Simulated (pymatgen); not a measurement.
# Cr₂CuO₄: X-ray and neutron lines compared

Cr₂CuO₄ in the tetragonal space group I4₁/amd, with a = 6.029 Å and c = 7.780 Å. The two patterns below are simulations from the same structure, for Cu Kα radiation (1.5418 Å) and neutrons of 1.622 Å (without magnetic scattering). The axis Q = 4π sin θ/λ doesn’t depend on the wavelength, so lines of the same planes stand at the same place.

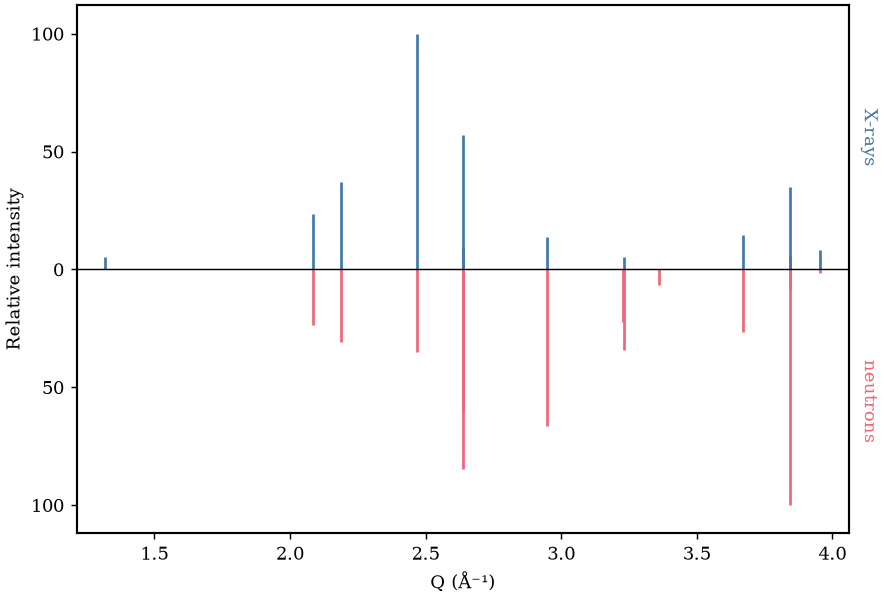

In the range that both cover, (211) (d = 2.547 Å) is the strongest line with X-rays and (321) (d = 1.635 Å) with neutrons. (202) goes from 9 % with X-rays to 85 % with neutrons. (211) goes from 100 % with X-rays to 35 % with neutrons. X-rays scatter from electrons, so Cu with 29 of them outweighs O with 8, and the atoms' scattering falls off towards high Q. Neutrons scatter from nuclei, without such a fall-off, and with scattering lengths that have nothing to do with the number of electrons: 7.7 fm for Cu, 3.6 fm for Cr and 5.8 fm for O. The X-ray pattern was computed with B factors of 0.5 to 0.6 Å², the neutron pattern with the atoms at rest. Both patterns are scaled to their strongest line in the range shown; lines under about 1 % are missing.

Run times and hardware (pymatgen, Cr2CuO4), all on 1 thread of Arm Neoverse V1, shared host:

| run | wall time |
| --- | --- |
| X-ray powder pattern | 1.5 s |
| neutron powder pattern | 1.4 s |
